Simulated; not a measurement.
Here is a crystal structure:

```
Si C
1.0
     3.09412    0.00000    0.00000
    -1.54706    2.67959    0.00000
     0.00000    0.00000   10.12934
Si C
4 4
Direct
  0.66667 0.33333 0.93784
  0.33333 0.66667 0.43784
  0.00000 0.00000 0.68790
  0.00000 0.00000 0.18790
  0.66667 0.33333 0.74981
  0.33333 0.66667 0.24981
  0.00000 0.00000 0.50045
  0.00000 0.00000 0.00045
```

**Give a crystallographic description of this input.**

Chemical formula SiC. Its lattice is primitive hexagonal, its space group P6_3mc (No. 186). Cell content 4 Si, 4 C; Z = 4. Each Si has four C in a tetrahedral arrangement at 1.89 to 1.90 Å. The neighbours of C are four Si in a tetrahedral arrangement at 1.89 to 1.90 Å. The bonds build a three-dimensional framework.

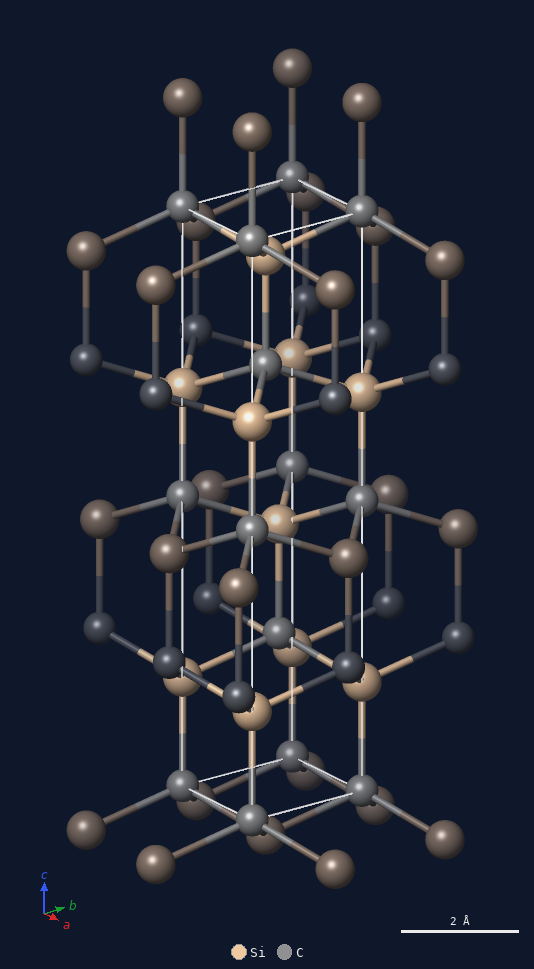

View slightly off an axis, drawn as a ball-and-stick model. The parallelepiped is the conventional unit cell. Atoms of adjacent cells appear where they bond to atoms in the box, in fainter colours.

The cell started as a structure listed in the Materials Project. Earlier steps of the study may have refined or changed the cell and positions. An electronic-structure calculation with the program was run on it.

Run time: the run behind this (8 atoms in its input) needed 7.8 s (wall time) on 4 threads of Intel Xeon Platinum 8259CL (Skylake/Cascade Lake), with a peak memory of 0.47 GiB. The command was `dft run input.yaml --threads 4 --pin off --max-ram 8192MiB --backend cpu --events-out ev --progress --plain --runs-dir out`. The host was shared, and the program was a development build.
